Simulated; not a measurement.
## Geometry relaxation of Zn3CdSe4

Zn3CdSe4 (8 atoms in the cell), computed with DFT PBE, scalar-relativistic, plane waves, PAW, no spin polarisation.

The structure was made by a generator, so it may or may not be a known phase.

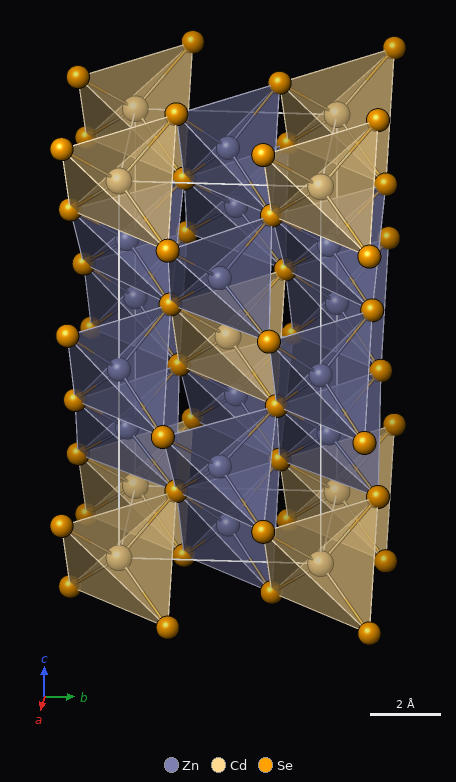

The input geometry (polyhedral view of the cell 2 times as large as that of the calculation, set on its symmetry axes, seen at an oblique angle; polyhedra are completed across the faces of the cell).

### Input file
```yaml
crystal:
  lattice:
    - [-2.8952734931, 2.8952734931, 5.7751764321]
    - [2.8952734931, -2.8952734931, 5.7751764321]
    - [2.8952734931, 2.8952734931, -5.7751764321]
  atoms:
    - { symbol: Zn, position: [0.25, 0.75, 0.5] }
    - { symbol: Zn, position: [0.5, 0.5, 0.0] }
    - { symbol: Zn, position: [0.75, 0.25, 0.5] }
    - { symbol: Cd, position: [0.0, 0.0, 0.0] }
    - { symbol: Se, position: [0.1325781854, 0.1325781854, 0.5264163624] }
    - { symbol: Se, position: [0.393838177, 0.8674218146, 0.0] }
    - { symbol: Se, position: [0.606161823, 0.606161823, 0.4735836376] }
    - { symbol: Se, position: [0.8674218146, 0.393838177, 0.0] }
basis:
  ecutwfc: 420
kpoints:
  mp_grid: { grid: [8, 8, 8] }
hamiltonian:
  xc: pbe
scf:
  occupations: { method: gaussian, width: 0.02 }
output:
  forces: true
  stress: true
  eigenvalues: true
relax:
  adjacent_minimum: "off"
  f_tol: 0.01
  max_steps: 30
  cell: { stress_tol: 0.1, fix: [volume] }
```

Hardware: 1 thread of Arm Neoverse V2, 256 GiB of memory available, shared host.

Run as:
```bash
dft run input.yaml --threads 1 --pin off --max-ram 2560MiB --backend cpu --events-out ev --progress --plain --runs-dir out
```

### The program's output
```
Engine: dft, aarch64-unknown-linux-gnu
Pseudopotentials: kind: paw
Pseudopotential: Zn, paw, valence charge 12, recommended cutoff 420 eV (normal), Zn.paw
Pseudopotential: Cd, paw, valence charge 20, recommended cutoff 420 eV (normal), Cd.paw
Pseudopotential: Se, paw, valence charge 16, recommended cutoff 420 eV (normal), Se.paw
Functional definition: PBE
  parameter kappa = 0.804
  parameter beta = 0.06672455060314922
  exchange = pbe_x(kappa = kappa, mu = beta*pi^2/3)
  correlation = pbe_c(beta = beta)
Crystal: 8 atoms, lattice volume = 193.644 Å³
Basis set: ecut = 420 eV, 3795 PW (Γ), exchange–correlation on 96×96×96 points (8 copies of the dense FFT grid, shifted against one another)
Bands: 72, of which v1, the nominal top of the filled ones, is band 60 counted from 1 (59 counted from 0)
Symmetry: 8 space group operations
Space group: I-42m (ITA 121), of the structure as read, at distance tolerance 5.8e-5 Å
k-points: 59 of 512 (time reversal used)
Non-local potential: Zn, projectors of the file, l = 0: 2, l = 1: 2, l = 2: 3, l = 3: 1
Non-local potential: Cd, projectors of the file, l = 0: 3, l = 1: 2, l = 2: 2, l = 3: 1
Non-local potential: Se, projectors of the file, l = 0: 2, l = 1: 2, l = 2: 3, l = 3: 1
PAW form: soft (Blöchl's): semilocal exchange-correlation on the pseudo side does not see the compensation charge
PAW one-centre angular grid: Zn, 590 points (default); XC on 64 Gauss nodes
PAW one-centre angular grid: Cd, 590 points (default); XC on 64 Gauss nodes
PAW one-centre angular grid: Se, 590 points (default); XC on 64 Gauss nodes
Initial density: superposition of atomic densities (neutral atoms: chi_scale 0, normalization atom), corrected by the library's trained network
Initial wavefunctions: pseudopotential atomic-orbital guess
Functional: x = pbe(κ = 0.804, μ = 0.2195149727645171), c = pbe(β = 0.06672455060314922)
SCF iter   1: F=—  HF=-40093.313769 eV  |F-HF|=—  |Δ(HF+E_count)|=         —  Δρ=8.53e-4  dr2=2.39e-3  ethr=1.77e-3  ⟨swp⟩=6.2  Hψ=15009  notcnv=0  defer=4
preconditioner: auto → Resta (q_TF=auto, 2.519 Å⁻¹)  ε∞=5.1  [insulator: Δε(μ)=1.020 eV  Ē_g=11.145 eV  σ=0.020 eV  W_gap=1.00  n_scr=60 (ndim 8)  ℏωp=22.6 eV  f_vac=0.142  D(μ)=0.00/eV (n_scr^D=0)  ε∞_Penn≈5.1]
SCF iter   2: F=—  HF=-40093.315402 eV  |F-HF|=—  |Δ(HF+E_count)|=   1.63e-3  Δρ=5.55e-4  dr2=7.82e-4  ethr=1.99e-6  ⟨swp⟩=2.0  Hψ=8409  notcnv=0  defer=235
SCF iter   3: F=—  HF=-40093.315498 eV  |F-HF|=—  |Δ(HF+E_count)|=   9.64e-5  Δρ=4.16e-4  dr2=2.13e-4  ethr=6.52e-7  ⟨swp⟩=2.0  Hψ=5985  notcnv=0  defer=235
SCF iter   4: F=—  HF=-40093.315409 eV  |F-HF|=—  |Δ(HF+E_count)|=   8.97e-5  Δρ=1.17e-4  dr2=2.13e-5  ethr=1.78e-7  ⟨swp⟩=2.0  Hψ=5468  notcnv=0  defer=235
SCF iter   5: F=—  HF=-40093.315390 eV  |F-HF|=—  |Δ(HF+E_count)|=   1.83e-5  Δρ=4.98e-5  dr2=7.31e-6  ethr=1.78e-8  ⟨swp⟩=3.0  Hψ=7356  notcnv=0  defer=235
SCF iter   6: F=—  HF=-40093.315401 eV  |F-HF|=—  |Δ(HF+E_count)|=   1.11e-5  Δρ=2.68e-5  dr2=1.45e-6  ethr=6.09e-9  ⟨swp⟩=2.0  Hψ=7179  notcnv=0  defer=235
SCF iter   7: F=-40093.315402 eV  HF=-40093.315402 eV  |F-HF|=1.71e-7  |Δ(HF+E_count)|=   1.02e-6  Δρ=7.69e-6  dr2=9.66e-8  ethr=8.33e-11  ⟨swp⟩=7.7  Hψ=23101  notcnv=0
SCF 1 converged in 7 iterations: F = -40093.315402 eV  dr2 = 9.66e-8
  greatest PAW one-centre occupation: 1.000 electrons in one spin orbital (limit 2), on the Cd atom at site 3 (counted from 0), in its partial waves of l = 0
relax step   1: F+E_penalty+E_count = -40093.31540249 eV  Δ(F+E_penalty+E_count) = +0.000e0 eV  max|allowed force component| = 2.115e-2 eV/Å  Δτ_max = 0.0000 Å  P = +1.790 GPa  Ω = 193.644 Å³  fix = [volume]  reactions: volume +1.790 GPa  (7 SCF iters, dr2 threshold 1.00e-7 eV, accepted)
Initial density: handed on by an earlier stage of this run
Initial wavefunctions: those handed on with the density
iter 1 solved again at ethr=1.26e-7 eV; its pass at ethr=3.10e-3 eV (dr2=1.52e-4 eV) is discarded
SCF iter   1: F=—  HF=-40093.315673 eV  |F-HF|=—  |Δ(HF+E_count)|=         —  Δρ=3.26e-4  dr2=1.50e-4  ethr=1.26e-7  ⟨swp⟩=2.0  Hψ=14431  notcnv=0
preconditioner: auto → Resta (q_TF=auto, 2.519 Å⁻¹)  ε∞=5.1  [insulator: Δε(μ)=1.027 eV  Ē_g=11.139 eV  σ=0.020 eV  W_gap=1.00  n_scr=60 (ndim 8)  ℏωp=22.6 eV  f_vac=0.140  D(μ)=0.00/eV (n_scr^D=0)  ε∞_Penn≈5.1]
SCF iter   2: F=—  HF=-40093.315641 eV  |F-HF|=—  |Δ(HF+E_count)|=   3.25e-5  Δρ=1.53e-4  dr2=2.86e-5  ethr=1.25e-7  ⟨swp⟩=2.0  Hψ=4729  notcnv=0
SCF iter   3: F=—  HF=-40093.315626 eV  |F-HF|=—  |Δ(HF+E_count)|=   1.46e-5  Δρ=4.25e-5  dr2=2.01e-6  ethr=2.39e-8  ⟨swp⟩=2.0  Hψ=7552  notcnv=0
SCF iter   4: F=—  HF=-40093.315603 eV  |F-HF|=—  |Δ(HF+E_count)|=   2.30e-5  Δρ=1.97e-5  dr2=5.30e-7  ethr=1.68e-9  ⟨swp⟩=2.0  Hψ=5841  notcnv=0
SCF iter   5: F=—  HF=-40093.315603 eV  |F-HF|=—  |Δ(HF+E_count)|=   1.83e-7  Δρ=8.58e-6  dr2=1.05e-7  ethr=4.42e-10  ⟨swp⟩=2.0  Hψ=6136  notcnv=0
SCF iter   6: F=-40093.315603 eV  HF=-40093.315603 eV  |F-HF|=6.20e-9  |Δ(HF+E_count)|=   3.60e-8  Δρ=2.14e-6  dr2=7.71e-9  ethr=2.33e-11  ⟨swp⟩=4.0  Hψ=15039  notcnv=0
SCF 2 converged in 6 iterations: F = -40093.315603 eV  dr2 = 7.71e-9
relax step   2: F+E_penalty+E_count = -40093.31560338 eV  Δ(F+E_penalty+E_count) = -2.009e-4 eV  max|allowed force component| = 7.527e-3 eV/Å  Δτ_max = 0.0047 Å  P = +1.782 GPa  Ω = 193.644 Å³  energy of the carried Pulay correction = -9.835e-18 eV  fix = [volume]  reactions: volume +1.782 GPa  (6 SCF iters, dr2 threshold 2.80e-8 eV, accepted)
Initial wavefunctions: pseudopotential atomic-orbital guess (no wavefunctions were taken with the density)
iter 1 solved again at ethr=8.20e-8 eV; its pass at ethr=3.10e-3 eV (dr2=9.84e-5 eV) is discarded
SCF iter   1: F=—  HF=-40093.315626 eV  |F-HF|=—  |Δ(HF+E_count)|=         —  Δρ=2.25e-6  dr2=8.10e-9  ethr=8.20e-8  ⟨swp⟩=3.0  Hψ=27576  notcnv=0
eigensolver tolerance schedule: the retry pair's looser diagonalisation over-reported the residual by 12148.49 of it (diagonalisation noise at 0.47 of the residual, at the tolerance the schedule requests for it); recorded, not acted on — ethr = c·dr2/N_el stays at c = 1.0e-1
preconditioner: auto → Resta (q_TF=auto, 2.519 Å⁻¹)  ε∞=5.1  [insulator: Δε(μ)=1.028 eV  Ē_g=11.139 eV  σ=0.020 eV  W_gap=1.00  n_scr=60 (ndim 8)  ℏωp=22.6 eV  f_vac=0.140  D(μ)=0.00/eV (n_scr^D=0)  ε∞_Penn≈5.1]
SCF iter   2: F=—  HF=-40093.315606 eV  |F-HF|=—  |Δ(HF+E_count)|=   2.00e-5  Δρ=1.36e-6  dr2=3.44e-9  ethr=6.75e-12  ⟨swp⟩=2.5  Hψ=8317  notcnv=0
SCF iter   3: F=—  HF=-40093.315606 eV  |F-HF|=—  |Δ(HF+E_count)|=   2.63e-9  Δρ=9.00e-7  dr2=1.59e-9  ethr=2.87e-12  ⟨swp⟩=2.0  Hψ=5752  notcnv=0
SCF iter   4: F=-40093.315606 eV  HF=-40093.315606 eV  |F-HF|=5.82e-11  |Δ(HF+E_count)|=   2.43e-9  Δρ=1.65e-7  dr2=6.49e-11  ethr=1.00e-12  ⟨swp⟩=2.9  Hψ=15086  notcnv=0
SCF 3 converged in 4 iterations: F = -40093.315606 eV  dr2 = 6.49e-11
relax step   3: F+E_penalty+E_count = -40093.31560596 eV  Δ(F+E_penalty+E_count) = -2.585e-6 eV  max|allowed force component| = 7.518e-3 eV/Å  Δτ_max = 0.0000 Å  P = +1.782 GPa  Ω = 193.644 Å³  fix = [volume]  reactions: volume +1.782 GPa  stress off target by 5.14e-3 GPa on what of the cell is left free  SCF on the basis re-selected at this cell (its energy is not comparable with the rows above)  (4 SCF iters)
```

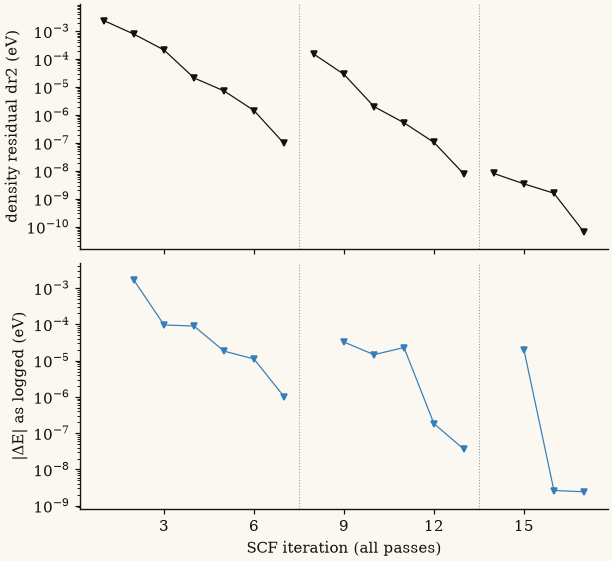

Convergence of the self-consistent field: density residual dr2 and size of the energy change against the SCF iteration. The dotted lines part the SCF passes of the relaxation: geometry steps, rejected trials and re-solves on a re-selected basis. The passes take 7, 6 and 4 iterations.

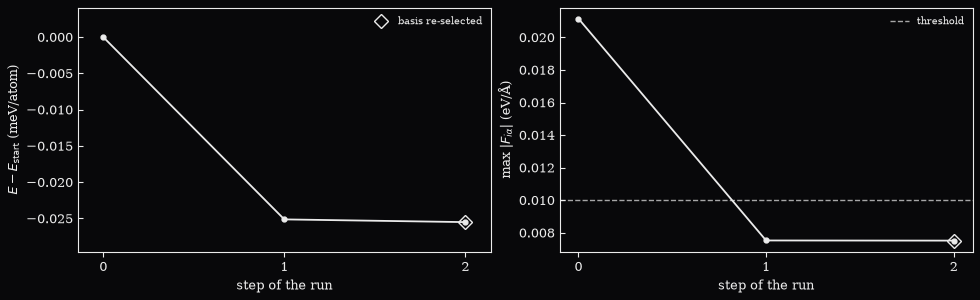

Progress of the relaxation, step by step (the first geometry is step 0 here and step 1 in the log). After 1 geometry step the energy has fallen by next to nothing (0.0 meV per atom). The largest force component goes from 0.021 to 0.0075 eV/Å. Pressure: 1.79 GPa at the start and 1.78 GPa at the end. The largest moves relative to the cell, 0.005 Å, are those of Se5, Se6, Se7 and Se8. Zn and Cd stay in place. Among the contacts that change: Cd4–Se5 2.631 → 2.636 Å. The space group stays I-42m (No. 121). A last SCF at the same geometry on a re-selected plane-wave basis shifts the energy by next to nothing (0.0 meV per atom). (Atoms are counted from 1 in the order of the input.)

```
basis re-selected at this cell: Δ(F+E_penalty+E_count) = -2.585e-6 eV, ΔP = +0.000 GPa vs the last step (what re-selecting the basis moved, of the pressure what is left beyond the Pulay correction that the steps carried, after the strain that the cell walked since its last selection, with what the two solves' SCF thresholds leave and, on support functions, any second-order correction that the steps lacked; it is no measure of the basis error at this ecutwfc). This SCF's stress stands 5.14e-3 GPa from its target on what of the cell is left free (relax.cell.stress_tol is 1.00e-1 GPa) and its largest allowed force component is 7.52e-3 eV/Å (relax.f_tol is 1.00e-2 eV/Å): within both
SCF converged after 4 iterations
Free energy (F): -40093.315606 eV
Harris-Foulkes:  -40093.315606 eV  (|F-HF|=5.82e-11)
Internal energy: -40093.315606 eV  (E = F + TS)
E sigma→0 (E₀):  -40093.315606 eV
Fermi energy:    7.436438 eV
--- Per-component energies (eV) ---
  E_band       = -2040.478031
  E_kinetic    = 1373.544185
  E_local      = -19561.390249  (includes V_loc(G=0)·N_el)
  E_nonlocal   = -506.794964
  E_hartree    = 9140.446642
  E_xc         = -1005.192462
  E_vxc        = -770.327889  (∫ρ·V_xc dr)
  E_paw        = -17213.172677  (= ΣΔE_a)
  E_vpaw       = -856.399113  (= ΣTr[D̂ρ^β])
  E_aug_tail   = -0.003344  (compensation charges beyond the density's cutoff)
  E_ewald      = -12320.752738
  E_smearing   = -0.000000  (= −TS)
  E_closure    = 0.000000  (closes the sum)
  Σ components = -40093.315606   (vs F -40093.315606, Δ=0.00e0)
--- Forces (eV/Å), atoms counted from 1 ---
  atom   1  Zn    -0.00000000     0.00000000     0.00000000
  atom   2  Zn    -0.00000000     0.00000000    -0.00000000
  atom   3  Zn    -0.00000000    -0.00000000     0.00000000
  atom   4  Cd    -0.00000000     0.00000000     0.00000000
  atom   5  Se    -0.00487178    -0.00487178     0.00751844
  atom   6  Se     0.00487178    -0.00487178    -0.00751844
  atom   7  Se     0.00487178     0.00487178     0.00751844
  atom   8  Se    -0.00487178     0.00487178    -0.00751844
  max |Σ_I F_I| component: 3.82e-17 eV/Å
--- Stress (GPa, compression-positive) ---
        1.784168       0.000000       0.000000
       -0.000000       1.784168      -0.000000
        0.000000       0.000000       1.776454
  P = ⅓ Tr σ = 1.7816 GPa (17.816 kbar)
--- Band table (eV; the first three rows and the last of 59) ---
  k-point 0: bands = ["-94.7608", "-55.8304", "-55.8304", "-55.8290", "-39.8681", "-39.8680", "-39.8680", "-39.8680", "-39.8677", "-39.8676", "-39.8674", "-39.8674", "-39.8604", "-39.8604", "-39.8603", "-39.8603", "-39.8598", "-39.8598", "-39.8598", "-39.8597", "-39.8581", "-39.8581", "-39.8578", "-39.8578", "-6.1255", "-5.2250", "-5.2182", "-5.2182", "-0.7894", "-0.7696", "-0.7696", "-0.7515", "-0.7466", "0.5047", "0.5047", "0.5082", "0.5872", "0.6156", "0.6532", "0.6532", "0.6679", "0.7643", "0.7842", "0.7846", "0.8159", "0.9248", "1.0033", "1.0033", "2.1673", "2.2079", "2.9147", "4.2523", "4.3618", "4.3618", "4.4001", "4.8920", "4.8920", "6.8815", "6.9225", "6.9225", "7.9501", "9.9780", "10.3731", "12.2473", "12.3301", "12.3301", "12.3968", "12.7598", "12.7598", "12.7606", "13.8127", "13.8127"]
  k-point 1: bands = ["-94.7608", "-55.8304", "-55.8304", "-55.8290", "-39.8681", "-39.8680", "-39.8680", "-39.8680", "-39.8676", "-39.8676", "-39.8674", "-39.8674", "-39.8604", "-39.8604", "-39.8603", "-39.8603", "-39.8598", "-39.8598", "-39.8598", "-39.8597", "-39.8581", "-39.8581", "-39.8579", "-39.8578", "-6.0671", "-5.2556", "-5.2527", "-5.2223", "-0.7911", "-0.7822", "-0.7701", "-0.7457", "-0.7416", "0.4981", "0.5056", "0.5128", "0.6015", "0.6048", "0.6349", "0.6532", "0.6810", "0.7715", "0.7832", "0.7891", "0.8082", "0.9467", "0.9646", "0.9815", "2.1745", "2.2447", "2.8585", "4.1452", "4.1734", "4.4467", "4.8400", "4.9543", "5.0888", "5.9943", "6.6793", "6.8778", "8.7823", "10.2053", "10.8902", "11.7737", "11.8604", "12.4297", "12.4840", "12.6478", "12.9330", "13.0420", "13.6756", "13.8677"]
  k-point 2: bands = ["-94.7608", "-55.8304", "-55.8304", "-55.8290", "-39.8681", "-39.8680", "-39.8680", "-39.8679", "-39.8676", "-39.8675", "-39.8674", "-39.8674", "-39.8604", "-39.8603", "-39.8603", "-39.8603", "-39.8598", "-39.8598", "-39.8598", "-39.8597", "-39.8581", "-39.8580", "-39.8579", "-39.8578", "-5.9077", "-5.3428", "-5.3232", "-5.2423", "-0.8160", "-0.7808", "-0.7700", "-0.7335", "-0.7312", "0.5024", "0.5084", "0.5183", "0.5669", "0.6004", "0.6141", "0.6909", "0.7124", "0.7730", "0.7827", "0.7966", "0.7973", "0.9122", "0.9398", "0.9774", "2.1394", "2.1569", "2.6687", "3.9911", "4.5487", "4.6641", "4.8382", "5.1800", "5.5337", "5.6057", "6.0981", "6.7303", "9.7358", "10.4856", "11.0072", "11.0454", "12.1101", "12.5004", "12.5726", "12.6014", "13.1524", "13.5285", "14.0292", "14.3297"]
  k-point 58: bands = ["-94.7608", "-55.8304", "-55.8304", "-55.8290", "-39.8682", "-39.8680", "-39.8680", "-39.8678", "-39.8677", "-39.8676", "-39.8674", "-39.8674", "-39.8605", "-39.8603", "-39.8603", "-39.8602", "-39.8598", "-39.8598", "-39.8598", "-39.8597", "-39.8581", "-39.8580", "-39.8578", "-39.8578", "-5.7820", "-5.6244", "-5.2200", "-5.2200", "-0.8605", "-0.7778", "-0.7778", "-0.7655", "-0.7382", "0.4972", "0.5326", "0.5326", "0.5335", "0.5649", "0.6300", "0.6300", "0.6500", "0.6553", "0.7617", "0.8075", "0.8222", "0.8268", "0.9096", "0.9096", "2.1702", "2.5346", "4.0721", "4.1227", "4.8194", "4.8403", "4.8403", "4.9594", "5.5656", "5.5656", "5.9265", "5.9265", "9.9988", "9.9988", "10.1788", "10.5088", "10.6278", "10.9310", "11.0097", "11.0354", "14.6988", "14.6988", "14.7316", "14.9548"]
--- Relaxed structure (2 steps of the walk, 2 accepted, 1 SCFs on fresh bases) ---
  F+E_penalty+E_count = -40093.31560596 eV   max|allowed force component| = 7.518e-3 eV/Å   (the final SCF, on the basis selected at the relaxed cell)
  cell:  # Å, volume = 193.6442 Å³
    - [-2.8955654217876634, 2.8955654217876634, 5.774011993074319]
    - [2.8955654217876634, -2.8955654217876634, 5.774011993074319]
    - [2.8955654217876634, 2.8955654217876634, -5.774011993074319]
  atoms:
    - { symbol: Zn, position: [0.24999999999999997, 0.75, 0.49999999999999994] }
    - { symbol: Zn, position: [0.5, 0.5, 2.7905866500224946e-21] }
    - { symbol: Zn, position: [0.75, 0.24999999999999997, 0.49999999999999994] }
    - { symbol: Cd, position: [3.266814552458984e-55, 2.328192767080504e-34, 2.328192767080504e-34] }
    - { symbol: Se, position: [0.1327506384457183, 0.1327506384457183, 0.5272845683326894] }
    - { symbol: Se, position: [0.3945339298869711, 0.8672493615542817, 0.0] }
    - { symbol: Se, position: [0.6054660701130288, 0.6054660701130288, 0.47271543166731045] }
    - { symbol: Se, position: [0.8672493615542817, 0.3945339298869711, 0.0] }
```

### Trajectory as extended XYZ (Å, eV, eV/Å), 3 frames, from step=1 to step=3
```
8
Lattice="-2.8953 2.8953 5.7752 2.8953 -2.8953 5.7752 2.8953 2.8953 -5.7752" Properties=species:S:1:pos:R:3:forces:R:3 step=1 energy=-40093.31540 pressure_GPa=1.79
Zn    2.8953    0.0000    2.8876    0.0000   0.0000   0.0000
Zn    0.0000    0.0000    5.7752    0.0000   0.0000   0.0000
Zn    0.0000    2.8953    2.8876    0.0000   0.0000   0.0000
Cd    0.0000    0.0000    0.0000    0.0000   0.0000   0.0000
Se    1.5241    1.5241   -1.5088    0.0165   0.0165  -0.0212
Se    1.3712   -1.3712    7.2840   -0.0165   0.0165   0.0212
Se    1.3712    1.3712    4.2664   -0.0165  -0.0165  -0.0212
Se   -1.3712    1.3712    7.2840    0.0165  -0.0165   0.0212
8
Lattice="-2.8956 2.8956 5.7740 2.8956 -2.8956 5.7740 2.8956 2.8956 -5.7740" Properties=species:S:1:pos:R:3:forces:R:3 step=2 energy=-40093.31560 pressure_GPa=1.78
Zn    2.8956    0.0000    2.8870    0.0000   0.0000   0.0000
Zn    0.0000    0.0000    5.7740    0.0000   0.0000   0.0000
Zn    0.0000    2.8956    2.8870    0.0000   0.0000   0.0000
Cd    0.0000    0.0000    0.0000    0.0000   0.0000   0.0000
Se    1.5268    1.5268   -1.5115   -0.0049  -0.0049   0.0075
Se    1.3688   -1.3688    7.2856    0.0049  -0.0049  -0.0075
Se    1.3688    1.3688    4.2625    0.0049   0.0049   0.0075
Se   -1.3688    1.3688    7.2856   -0.0049   0.0049  -0.0075
8
Lattice="-2.8956 2.8956 5.7740 2.8956 -2.8956 5.7740 2.8956 2.8956 -5.7740" Properties=species:S:1:pos:R:3:forces:R:3 step=3 energy=-40093.31561 pressure_GPa=1.78
Zn    2.8956    0.0000    2.8870    0.0000   0.0000   0.0000
Zn    0.0000    0.0000    5.7740    0.0000   0.0000   0.0000
Zn    0.0000    2.8956    2.8870    0.0000   0.0000   0.0000
Cd    0.0000    0.0000    0.0000    0.0000   0.0000   0.0000
Se    1.5268    1.5268   -1.5115   -0.0049  -0.0049   0.0075
Se    1.3688   -1.3688    7.2856    0.0049  -0.0049  -0.0075
Se    1.3688    1.3688    4.2625    0.0049   0.0049   0.0075
Se   -1.3688    1.3688    7.2856   -0.0049   0.0049  -0.0075
```

### Key numbers

| quantity | value |
| --- | --- |
| outcome | converged |
| space group (tolerance 0.01 Å) | I-42m (121) |
| electrons treated | 120 |
| free energy | −40093.3156 eV |
| Fermi energy | 7.436 eV |
| gap on the k-point mesh | 1.03 eV |
| pressure | 1.78 GPa |
| final volume | 193.64 Å³ |
| largest force (length of the vector) at the end | 0.010 eV/Å |
| final cell | a = 7.079 Å, b = 7.079 Å, c = 7.079 Å, α = 131.71°, β = 131.71°, γ = 70.69° |
| wall time | 4.7 min |
| peak memory | 0.85 GiB |
